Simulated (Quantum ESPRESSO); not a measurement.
# Relaxation of cell and atoms, with input and output: Pt

The run: relaxation of cell and atoms of Pt (Fm-3m, 1 atom in the cell). Method and program: Kohn-Sham DFT of a periodic cell, rPW86PBE with rVV10, SG15 PBE 1.2, no spin polarisation (Quantum ESPRESSO 7.5).

The structure derives from an entry of the Crystallography Open Database.

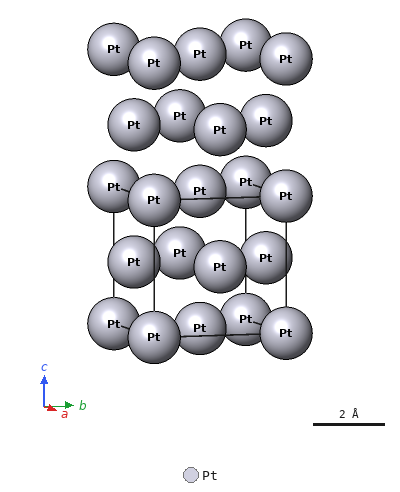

Figure 1. The structure as given in the input (spheres-only view of the cell 4 times as large as that of the calculation, set on its symmetry axes, repeated 1 × 1 × 2, seen slightly off an axis). An atom can appear more than once, as a periodic image.

**Input**
```python
import numpy as np
from ase.calculators.espresso import Espresso, EspressoProfile
from ase import Atoms

atoms = Atoms(['Pt'],
              cell=[[0.0, 1.9609, 1.9609], [1.9609, 0.0, 1.9609], [1.9609, 1.9609, 0.0]],
              scaled_positions=[[0.0, 0.0, 0.0]],
              pbc=True)

input_data = {
    'control': {'calculation': 'scf', 'prefix': 'pwscf', 'outdir': './tmp', 'tprnfor': True, 'tstress': True, 'disk_io': 'low'},
    'system': {'ecutwfc': 70.0, 'nbnd': 15, 'input_dft': 'rvv10', 'occupations': 'smearing', 'smearing': 'mv', 'degauss': 0.00734986},
    'electrons': {'conv_thr': 2e-10, 'electron_maxstep': 120, 'mixing_beta': 0.5},
}
pseudopotentials = {'Pt': 'Pt_ONCV_PBE-1.2.upf'}
profile = EspressoProfile(command='pw.x', pseudo_dir='pseudo')
dft = Espresso(profile=profile, input_data=input_data, pseudopotentials=pseudopotentials, kpts=(12, 12, 12), koffset=(0, 0, 0))
atoms.calc = dft

from ase.optimize import BFGS
from ase.filters import FrechetCellFilter
done = BFGS(FrechetCellFilter(atoms), trajectory='opt.traj').run(fmax=0.02, steps=30)
print('converged', done)
print('cell (A)', np.round(atoms.cell.cellpar(), 5))
print(f'energy {atoms.get_potential_energy():.8f} eV')
print('forces (eV/A)')
print(np.round(atoms.get_forces(), 6))
print('stress (eV/A^3, Voigt)')
print(np.round(atoms.get_stress(), 8))
print(f'Fermi level {dft.get_fermi_level():.4f} eV')
```

Command:
```bash
OMP_NUM_THREADS=1 python run.py
```

**Output**
```
Step          Energy          fmax
BFGS:    0    -3302.485270        1.934363
BFGS:    1    -3302.555309        0.170746
BFGS:    2    -3302.555870        0.021874
BFGS:    3    -3302.555873        0.000582
converged True
cell (A) [ 2.84351  2.84351  2.84351 60.      60.      60.     ]
energy -3302.55587322 eV
forces (eV/A)
[[0. 0. 0.]]
stress (eV/A^3, Voigt)
[-3.581e-05 -3.581e-05 -3.581e-05 -0.000e+00 -0.000e+00 -0.000e+00]
Fermi level 21.2539 eV
```

**Results in brief**

| quantity | value |
| --- | --- |
| outcome | converged |
| space group (tolerance 0.01 Å) | Fm-3m (225) |
| electrons treated | 18 |
| free energy | −3302.5562 eV |
| Fermi energy | 21.254 eV |
| gap on the k-point mesh | none (metallic) |
| pressure | 0.01 GPa |
| final volume | 16.26 Å³ |
| largest force (length of the vector) at the end | under 0.001 eV/Å |
| final cell | a = 2.844 Å, b = 2.844 Å, c = 2.844 Å, α = 60.00°, β = 60.00°, γ = 60.00° |
| hardware | 1 thread of INTEL XEON PLATINUM @ 2.30GHz (Emerald Rapids), 24 GiB of memory available, shared host |
| wall time | 49 s |
| peak memory | 0.1 GiB |

**Remarks**

Further notes kept with the run: potentials made for another functional. Points of doubt noted for this run: potentials made for another functional. Spin–orbit coupling is left out, which matters for Pt.
